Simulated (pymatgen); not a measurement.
# X-ray and neutron powder patterns of NiSi₂

NiSi₂, cubic, space group Fm3̄m (No. 225), a = 5.406 Å. The two patterns below are simulations from the same structure, for Cu Kα radiation (1.5418 Å) and neutrons of 1.225 Å (without magnetic scattering). The axis d doesn’t depend on the wavelength, so lines of the same planes stand at the same place.

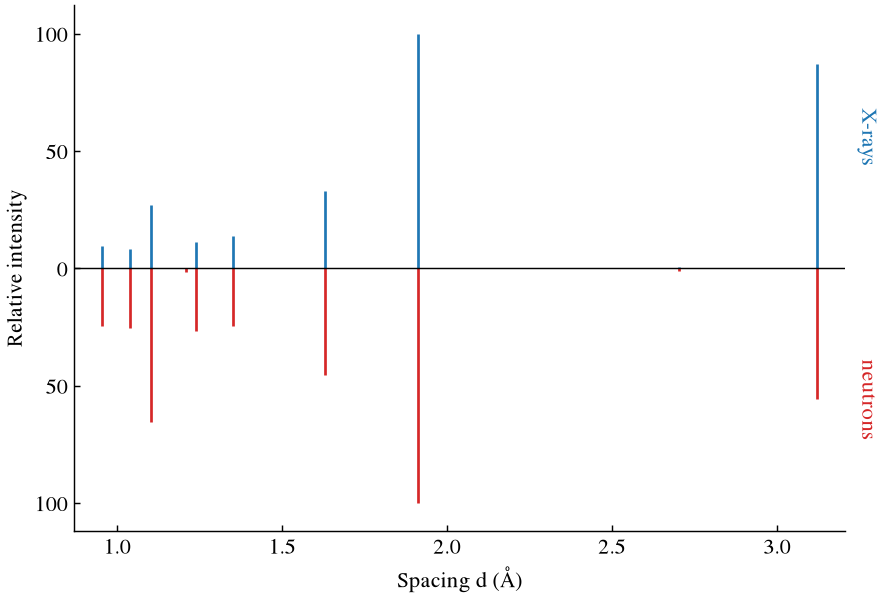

(220), at d = 1.911 Å, is the strongest line with both in the range shown. (422) goes from 27 % with X-rays to 65 % with neutrons. (111) goes from 87 % with X-rays to 56 % with neutrons. X-rays scatter from electrons, so Ni with 28 of them outweighs Si with 14, and the atoms' scattering falls off towards small d. Neutrons scatter from nuclei, without such a fall-off, and with scattering lengths that have nothing to do with the number of electrons: 10.3 fm for Ni and 4.1 fm for Si. The X-ray pattern was computed with B factors of 0.5 to 0.8 Å², the neutron pattern with B factors of 0.4 to 0.7 Å². Both patterns are scaled to their strongest line in the range shown; lines under about 1 % are missing.

What the underlying runs cost (pymatgen, Si2Ni), all on 1 thread of Arm Neoverse N1, shared host:

| run | wall time |
| --- | --- |
| X-ray powder pattern | 2.5 s |
| neutron powder pattern | 2.5 s |
